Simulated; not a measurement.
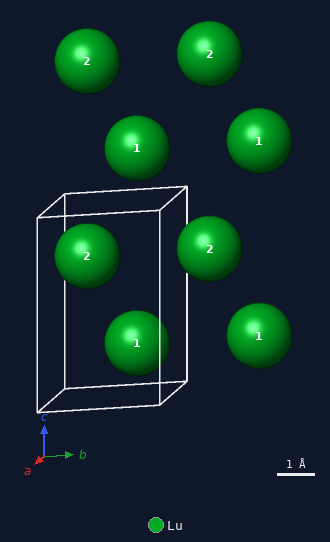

*The input geometry (spheres-only view of the cell of the calculation, repeated 1 × 2 × 2, seen slightly off an axis; atoms are numbered from 1 in the order of the input).*

# Lu: band-structure calculation

System: Lu (2 atoms in the cell).
Method: DFT, LDA, all-electron LAPW, scalar-relativistic, no spin polarisation.

The structure derives from a Materials Project entry. It belongs to a series of runs on one base structure; here: functional lda. Figures and captions count atoms from 1; the log counts them from 0 in places.

## The input
```yaml
crystal:
  lattice:
    - [3.5180521701, 0.0, 0.0]
    - [-1.7590260851, 3.0467225512, 0.0]
    - [0.0, 0.0, 5.44608434]
  atoms:
    - { symbol: Lu, position: [0.3333333333, 0.6666666667, 0.25] }
    - { symbol: Lu, position: [0.6666666667, 0.3333333333, 0.75] }
kpoints:
  mp_grid: { grid: [12, 12, 7] }
  band_path:
    path:
      - [0.0, 0.0, 0.0]
      - [0.5, 0.0, 0.0]
      - [0.3333333333, 0.3333333333, 0.0]
      - [0.0, 0.0, 0.0]
      - [0.0, 0.0, 0.5]
      - [0.5, 0.0, 0.5]
      - [0.3333333333, 0.3333333333, 0.5]
      - [0.0, 0.0, 0.5]
      - [0.5, 0.0, 0.5]
    npoints: 5
scf:
  occupations: { method: fermi_dirac, width: 0.03 }
hamiltonian:
  xc: lda
  pseudopotentials: { kind: all_electron, lapw: { basis_error: 0.001 } }
output:
  forces: true
  stress: true
  eigenvalues: true
```

Hardware: 1 thread of Arm Neoverse V1, 24 GiB of memory available, shared host.

Launched with:
```bash
dft run input.yaml --threads 1 --pin off --max-ram 2048MiB --backend cpu --events-out ev --progress --plain --runs-dir out
```

## Log
```
LAPW: plane waves up to 6.831 Å⁻¹, error target 1.0e-3 eV per atom; small_component_spin mean_spin; Lu in spheres of 1.699 Å, 35 of its electrons in bands, Dirac shells [] (how accurate: hamiltonian.pseudopotentials.lapw.basis_error, Limitations)
Engine: dft, aarch64-unknown-linux-gnu
Pseudopotentials: kind: all_electron
Pseudopotential: Lu, LAPW, valence charge 35, lapw/all_electron/scalar/gaussian/Lu, Koelling and Harmon's equation, gaussian nucleus
Functional definition: SPW92
  exchange = slater_x
  correlation = pw_c
Crystal: 2 atoms, lattice volume = 58.374 Å³
Basis set: ecut = 177.787743388224 eV, 311 PW (Γ), exchange–correlation at level 2
Bands: 42, of which v1, the nominal top of the filled ones, is band 35 counted from 1 (34 counted from 0)
Symmetry: 24 space group operations
Space group: P63/mmc (ITA 194), of the structure as read, at distance tolerance 3.9e-5 Å
k-points: 76 of 1008
Non-local potential: Lu, projectors of the file, none
Initial density: superposition of atomic densities (chi_scale 0.1, normalization cell)
Initial wavefunctions: plane waves of lowest kinetic energy (no species holds an atomic orbital)
Functional: x = slater, c = lda
iter 1 solved again at ethr=1.18e-4 eV; its pass at ethr=1.00e-1 eV (dr2=8.29e-2 eV) is discarded
SCF iter   1: F=—  HF=-792007.630608 eV  |F-HF|=—  |Δ(HF+E_count)|=         —  Δρ=1.18e-2  dr2=8.32e-2  ethr=1.18e-4  ⟨swp⟩=2.9  Hψ=20180  notcnv=0
preconditioner: auto → Kerker (q_TF=auto, 2.812 Å⁻¹)  [metal: Δε(μ)=0.008 eV  Ē_g=12.527 eV  σ=0.030 eV  W_gap=0.07  n_scr=22 (ndim 8)  ℏωp=33.0 eV  f_vac=0.000  D(μ)=3.57/eV (n_scr^D=34)]
SCF iter   2: F=—  HF=-792007.557078 eV  |F-HF|=—  |Δ(HF+E_count)|=   7.35e-2  Δρ=7.10e-3  dr2=3.42e-2  ethr=1.18e-4  ⟨swp⟩=2.0  Hψ=10323  notcnv=0
SCF iter   3: F=—  HF=-792007.500962 eV  |F-HF|=—  |Δ(HF+E_count)|=   5.61e-2  Δρ=6.48e-3  dr2=2.90e-2  ethr=4.89e-5  ⟨swp⟩=2.0  Hψ=9793  notcnv=0
SCF iter   4: F=—  HF=-792007.493863 eV  |F-HF|=—  |Δ(HF+E_count)|=   7.10e-3  Δρ=3.71e-3  dr2=1.07e-2  ethr=4.14e-5  ⟨swp⟩=2.0  Hψ=9117  notcnv=0
SCF iter   5: F=—  HF=-792007.493914 eV  |F-HF|=—  |Δ(HF+E_count)|=   5.10e-5  Δρ=1.09e-3  dr2=1.11e-3  ethr=1.53e-5  ⟨swp⟩=2.0  Hψ=9707  notcnv=0
iter 6 solved again at ethr=8.64e-8 eV; its pass at ethr=1.59e-6 eV (dr2=6.05e-5 eV) is discarded
SCF iter   6: F=—  HF=-792007.493999 eV  |F-HF|=—  |Δ(HF+E_count)|=   8.59e-5  Δρ=2.76e-4  dr2=6.05e-5  ethr=8.64e-8  ⟨swp⟩=2.0  Hψ=16364  notcnv=0
SCF iter   7: F=—  HF=-792007.494000 eV  |F-HF|=—  |Δ(HF+E_count)|=   3.63e-7  Δρ=6.92e-5  dr2=4.08e-6  ethr=8.64e-8  ⟨swp⟩=2.0  Hψ=9796  notcnv=0
SCF iter   8: F=—  HF=-792007.493999 eV  |F-HF|=—  |Δ(HF+E_count)|=   6.32e-7  Δρ=1.56e-5  dr2=1.84e-7  ethr=5.82e-9  ⟨swp⟩=2.1  Hψ=9807  notcnv=0
SCF iter   9: F=-792007.493999 eV  HF=-792007.493999 eV  |F-HF|=5.82e-9  |Δ(HF+E_count)|=   4.31e-9  Δρ=3.97e-6  dr2=1.28e-8  ethr=2.63e-10  ⟨swp⟩=2.2  Hψ=9810  notcnv=0
SCF 1 converged in 9 iterations: F = -792007.493999 eV  dr2 = 1.28e-8
NSCF: frozen V_eff on 41 k-points
SCF converged after 9 iterations
Free energy (F): -792007.493999 eV
Harris-Foulkes:  -792007.493999 eV  (|F-HF|=5.82e-9)
Internal energy: -792007.483042 eV  (E = F + TS)
E sigma→0 (E₀):  -792007.488521 eV
Entropy (-TS):   -0.010957 eV (-5.478 meV/atom)
Fermi energy:    14.654372 eV
--- Per-component energies (eV) ---
  E_band       = -3402.691121
  E_kinetic    = 878252.379528
  E_xc         = -15934.385365
  E_electrostatic = -1654325.477206  (all electrons and nuclei)
  E_smearing   = -0.010957  (= −TS)
  E_closure    = 0.000000  (closes the sum)
  E_atoms      = -791997.368283  (free atoms, spherical and without spin; not in F)
  Σ components = -792007.493999   (vs F -792007.493999, Δ=0.00e0)
  Basis errors (estimates in eV, not in F): energy 2.0e-4 per atom: plane waves 1.9e-4 (9.9e-5 summed), levels above the bands 1.5e-78, relativity 6.2e-9, radial functions 1.3e-5, core shells 2.9e-8; eigenvalues (radial functions only) 1.0e-6; not estimated: angular momenta, meshes, grids; target (lapw.basis_error) 1.0e-3; muffin-tin radii Lu 1.699 Å
--- Forces (eV/Å), atoms counted from 1 ---
  atom   1  Lu    -0.00000000    -0.00000000    -0.00000000
  atom   2  Lu     0.00000000     0.00000000     0.00000000
  max |Σ_I F_I| component: 1.85e-17 eV/Å
--- Stress (GPa, compression-positive) ---
       -5.221904       0.000000       0.000000
        0.000000      -5.221904      -0.000000
        0.000000      -0.000000      -5.202075
  P = ⅓ Tr σ = -5.2153 GPa (-52.153 kbar)
--- Band table (eV; the first three rows and the last of 76) ---
  k-point 0: bands = ["-171.9428", "-171.9428", "-171.9421", "-171.9421", "-171.9421", "-171.9421", "-171.9348", "-171.9348", "-171.9348", "-171.9348", "-41.5262", "-41.4892", "-12.4959", "-12.0719", "-12.0719", "-11.9824", "-11.9824", "-11.9381", "8.6319", "9.6073", "9.6165", "9.6252", "9.6457", "9.6457", "9.6513", "9.6513", "9.6624", "9.6624", "9.6731", "9.6958", "9.6958", "9.7126", "9.7171", "12.2525", "15.4721", "16.7182", "16.7182", "17.2273", "17.4582", "17.4582", "17.9061", "17.9061"]
  k-point 1: bands = ["-171.9428", "-171.9428", "-171.9421", "-171.9421", "-171.9421", "-171.9421", "-171.9348", "-171.9348", "-171.9348", "-171.9348", "-41.5244", "-41.4910", "-12.4698", "-12.0675", "-12.0675", "-11.9869", "-11.9869", "-11.9673", "8.7862", "9.6028", "9.6218", "9.6242", "9.6354", "9.6354", "9.6551", "9.6551", "9.6651", "9.6651", "9.6720", "9.7008", "9.7008", "9.7128", "9.7169", "12.0756", "15.3939", "16.6208", "16.6208", "17.0694", "17.3151", "17.3151", "18.1792", "18.1792"]
  k-point 2: bands = ["-171.9428", "-171.9428", "-171.9421", "-171.9421", "-171.9421", "-171.9421", "-171.9348", "-171.9348", "-171.9348", "-171.9348", "-41.5193", "-41.4962", "-12.3957", "-12.0552", "-12.0552", "-12.0482", "-11.9994", "-11.9994", "9.2317", "9.6000", "9.6139", "9.6280", "9.6280", "9.6367", "9.6423", "9.6423", "9.6679", "9.6822", "9.6822", "9.7065", "9.7065", "9.7134", "9.7163", "11.5347", "15.3823", "16.5095", "16.5095", "16.6516", "17.0060", "17.0060", "18.7906", "18.7906"]
  k-point 75: bands = ["-171.9428", "-171.9428", "-171.9421", "-171.9421", "-171.9421", "-171.9421", "-171.9348", "-171.9348", "-171.9348", "-171.9348", "-41.4906", "-41.4906", "-12.3800", "-12.3800", "-12.2685", "-12.2274", "-12.0385", "-12.0385", "9.6372", "9.6372", "9.6402", "9.6473", "9.6473", "9.6518", "9.6581", "9.6581", "9.6584", "9.6707", "9.6739", "9.6739", "9.6945", "9.6945", "13.9615", "13.9615", "14.1934", "14.1952", "15.0794", "15.0794", "17.7054", "18.2705", "19.7508", "19.7508"]
```

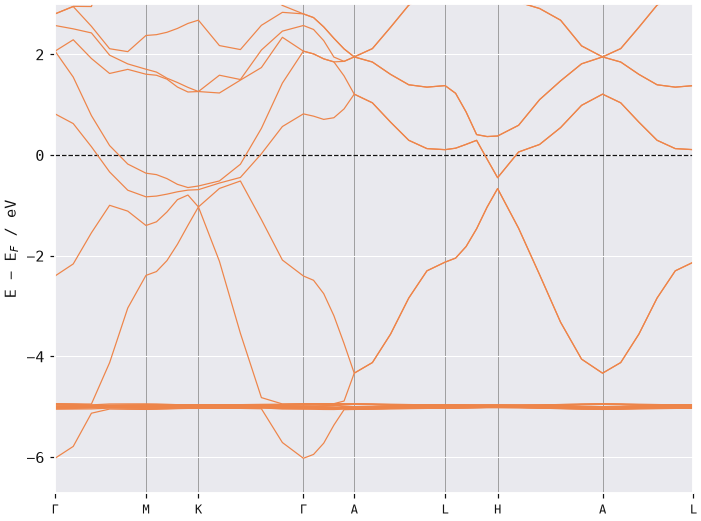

*Band structure along Γ–M–K–Γ–A–L–H–A–L, with energies from the Fermi level.*

Bands cross the Fermi level: a metal at this level of theory.

## Key numbers

- outcome: converged
- space group (tolerance 0.01 Å): P6₃/mmc (194)
- electrons in bands (core shells apart): 70
- free energy: −792007.4940 eV
- Fermi energy: 14.654 eV
- pressure: −5.22 GPa
- electronic character: metal
- largest force (length of the vector): under 0.001 eV/Å
- wall time: 33 s
- peak memory: 0.4 GiB

The cell is under a tension of 5.2 GPa at this level, so it is not at its equilibrium volume.
